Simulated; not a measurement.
# O_i in ZrO₂: formation energy and charge states

An O interstitial, placed in a void with 6 neighbours (O_i) in ZrO₂ (P2₁/c), in a supercell of 96 atoms, by r²SCAN. Zero on the horizontal axis is the valence edge.

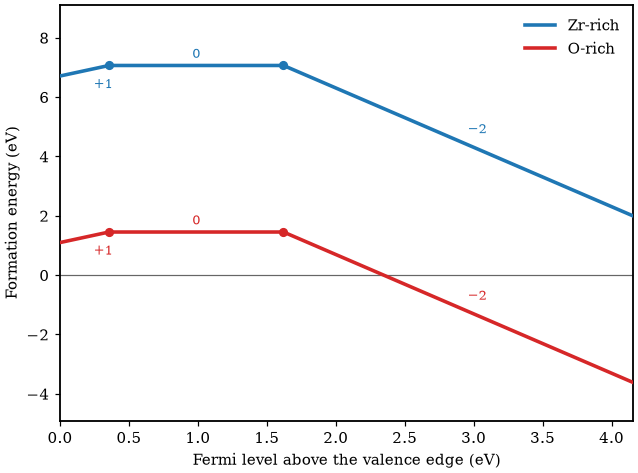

As the Fermi level rises through the gap, the lowest state goes +1 → 0 → −2. The transition levels are ε(+1/0) = 0.35 eV and ε(0/−2) = 1.62 eV, counted from the valence edge. −1 is never the lowest state: the defect goes from 0 straight to −2, which is called negative-U behaviour. Going from Zr-rich to O-rich conditions lowers all formation energies by 5.61 eV and leaves the transition levels where they are. Under O-rich conditions the energy falls below zero for some positions of the Fermi level, where the crystal would take up the defect by itself. Each limit is set by that element alone; where another compound of these elements is stable, the true range is narrower. Charge states from +1 to −2 were run. Only this site was run; in some charge states another one may be lower. The corrections for finite cell size reach 0.17 eV. The gap is 4.16 eV in r²SCAN, as a rule still less than the measured one.

Values given without a source come from calculations.

Wall times in the study that this comes from, which may hold more runs than are used here, on shared hosts:

| run | level | formula | atoms | charge | k-mesh | cutoff | hardware | runs | wall time |
| --- | --- | --- | --- | --- | --- | --- | --- | --- | --- |
| cell relaxation | r2SCAN | ZrO2 | 12 | 0 | 6×6×5 | 500 eV | 1 × NVIDIA GB200 with 32 threads of Arm Neoverse V2 | 1 | 4.7 s |
| relaxation of atoms | r2SCAN | ZrO2 | 96 | 0 | 1×1×1 | 500 eV | 1 × NVIDIA GB200 with 32 threads of Arm Neoverse V2 | 2 | 2.8 to 5.4 s each |
| SCF | r2SCAN | ZrO2 | 12 | 0 | 6×6×5 | 500 eV | 1 × NVIDIA GB200 with 32 threads of Arm Neoverse V2 | 1 | 1.8 s |
| SCF | r2SCAN | ZrO2 | 96 | 0 | 1×1×1 | 500 eV | 1 × NVIDIA GB200 with 32 threads of Arm Neoverse V2 | 1 | 1.8 s |
| relaxation of atoms | r2SCAN | Zr32O65 | 97 | -2 to 0 | 1×1×1 | 500 eV | 1 × NVIDIA GB200 with 32 threads of Arm Neoverse V2 | 2 | 9.7 to 12 s each |
| relaxation of atoms | r2SCAN, spin-polarised | Zr32O65 | 97 | -2 to +1 | 1×1×1 | 500 eV | 1 × NVIDIA GB200 with 32 threads of Arm Neoverse V2 | 4 | 9.6 to 17 s each |
| relaxation of atoms | r2SCAN | ZrO2 | 12 | 0 | 2×2×2 | 500 eV | 1 × NVIDIA GB200 with 32 threads of Arm Neoverse V2 | 1 | 1.8 s |
| SCF, from a saved state | r2SCAN | Zr32O65 | 97 | -2 to 0 | 2×2×2 | 500 eV | 1 × NVIDIA GB200 with 32 threads of Arm Neoverse V2 | 2 | 4.6 to 5 s each |
| SCF and fields at the nuclei, from a saved state | r2SCAN, spin-polarised | Zr32O65 | 97 | -2 to +1 | 2×2×2 | 500 eV | 1 × NVIDIA GB200 with 32 threads of Arm Neoverse V2 | 4 | 10 to 11 s each |
| SCF and bands | r2SCAN | ZrO2 | 12 | 0 | 4×4×4 | 500 eV | 1 × NVIDIA GB200 with 32 threads of Arm Neoverse V2 | 1 | 3 s |
| place-levels (post-processing) | r2SCAN | Zr32O65 | 97 | 0 | – | – | 32 threads of Arm Neoverse V2 | 1 | 0.36 s |

Each time is that of one step. Some steps read the files of earlier runs, which need not all be listed here.
